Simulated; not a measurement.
# Second-order quadrupolar lines: ¹⁷O in NaOH

NaOH in the monoclinic space group P2₁/m. The field gradients at the nuclei come from a PBEsol calculation by the program. ¹⁷O has spin 5/2. Drawn is its central transition under fast spinning, to second order in the quadrupolar coupling, with 4.7 ppm of broadening; dotted lines mark the isotropic shift.

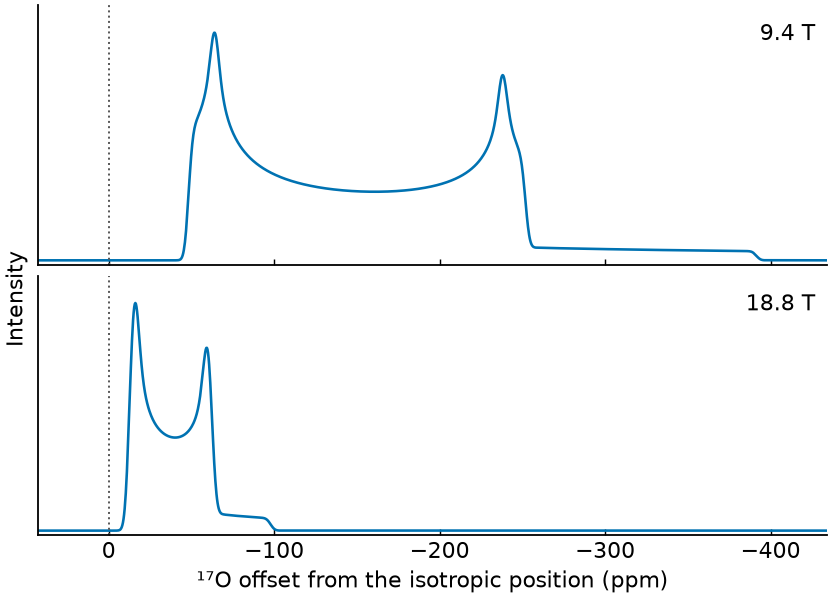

| site | neighbours | atoms in the computed cell | C_Q (MHz) | η |
| --- | --- | --- | --- | --- |
| O | the oxygen of a hydroxyl group | 2 | 8.76 | 0.07 |

The steps and horns of the line aren't separate sites; they belong to crystallites turned differently against the field. The second-order effect pulls the line to the right of its isotropic position, the centre of gravity of O by 156.7 ppm at 9.4 T and by 39.2 ppm at 18.8 T. In ppm it falls with the square of the field, so the width shrinks by the same factor, 4.0. NMR of NaOH has been measured on another structure (Cmcm).

Cost of the run (SCF and fields at the nuclei, PBEsol, NaHO, 6 atoms, k-mesh 5×5×3, cutoff 420 eV): 1.3 s of wall time on 2 threads of Arm Neoverse V2, shared host.
